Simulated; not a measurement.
# TiC: the cost of one run

Method: DFT LDA, scalar-relativistic, plane waves, PAW.

2 further runs of the same task are left out: 2 set aside as unsound or not needed.

### Step 1. The system as given

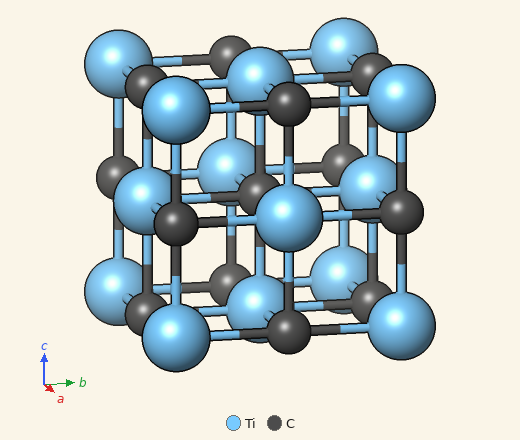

Start, viewed slightly off an axis; titanium blue, carbon dark grey. Atoms on the faces are drawn again on the opposite ones. The cell drawn here is the conventional one.

Structure file:

```cif
data_structure
_symmetry_space_group_name_H-M 'P 1'
_symmetry_Int_Tables_number 1
_cell_length_a 3.0131
_cell_length_b 3.0131
_cell_length_c 3.0131
_cell_angle_alpha 60.000
_cell_angle_beta 60.000
_cell_angle_gamma 60.000
_cell_volume 19.34
loop_
_atom_site_label
_atom_site_type_symbol
_atom_site_fract_x
_atom_site_fract_y
_atom_site_fract_z
_atom_site_occupancy
Ti1 Ti 0.00000 0.00000 0.00000 1
C1 C 0.50000 0.50000 0.50000 1
```

It is the result of an earlier relaxation at this level (volume 9.67 Å³/atom; gap on the mesh: none (metal)).

### Step 2. Relaxing at 3 GPa

What is minimised here is the enthalpy; the energy can go up as the cell is squeezed.

input.yaml

```yaml
crystal:
  lattice:
    - [0.0, 2.1305964008, 2.1305964008]
    - [2.1305964008, 0.0, 2.1305964008]
    - [2.1305964008, 2.1305964008, 0.0]
  atoms:
    - { symbol: Ti, position: [0.0, 0.0, 0.0] }
    - { symbol: C, position: [0.5, 0.5, 0.5] }
basis:
  ecutwfc: 420
kpoints:
  mp_grid: { grid: [16, 16, 16] }
hamiltonian:
  xc: lda
scf:
  occupations: { method: fermi_dirac, width: 0.15 }
output:
  forces: true
  stress: true
  eigenvalues: true
relax:
  adjacent_minimum: "off"
  f_tol: 0.001
  max_steps: 60
  cell: { stress_tol: 0.02, p_target: 3.0 }
```

On the command line:

```console
$ dft run input.yaml --threads 1 --pin off --max-ram 3072MiB --backend cpu --events-out ev --progress --plain --runs-dir out
```

**Question.** How long does this run take on 1 thread of AMD EPYC 9R45 (Zen 5), shared host, and how much memory does it need?

About 5.7 s, with a peak of 0.37 GiB.
